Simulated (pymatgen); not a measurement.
# Diffraction lines of BaPd₂As₂

BaPd₂As₂, tetragonal, space group P4/mmm (No. 123), a = 4.376 Å and c = 5.785 Å (computed by DFT). This is a computed pattern, not a measured one: kinematic neutron intensities for neutrons of 2.41 Å from 0° to 80°, with B factors of 0.2 to 0.4 Å², nuclear scattering alone. Lines under 0.5 % of the strongest are left out. Each line is drawn as a peak 0.26° wide.

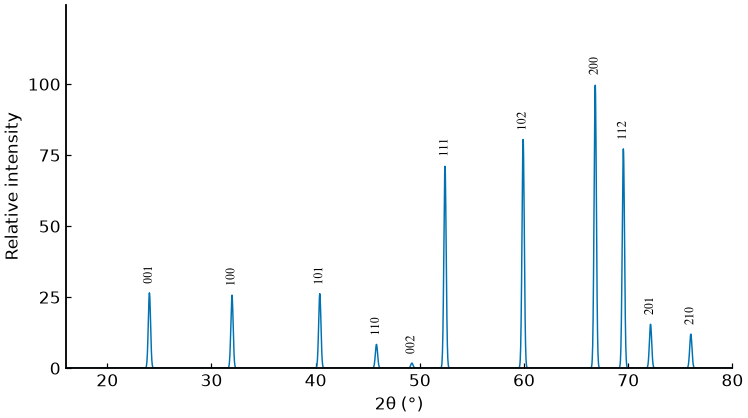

The strongest line is (200) at 2θ = 66.83°, which by Bragg's law belongs to a spacing of 2.188 Å. The next strongest, (102) at 59.91°, reaches 81 % of it. Seven lines reach a fifth of the strongest: (001), (100), (101), (111), (102), (200) and (112). Towards low angles the pattern ends with (001) at 24.04°, from planes 5.785 Å apart.

The run (pymatgen, neutron powder pattern, BaAs2Pd2) took 1.2 s on 1 thread of Arm Neoverse V2, shared host.
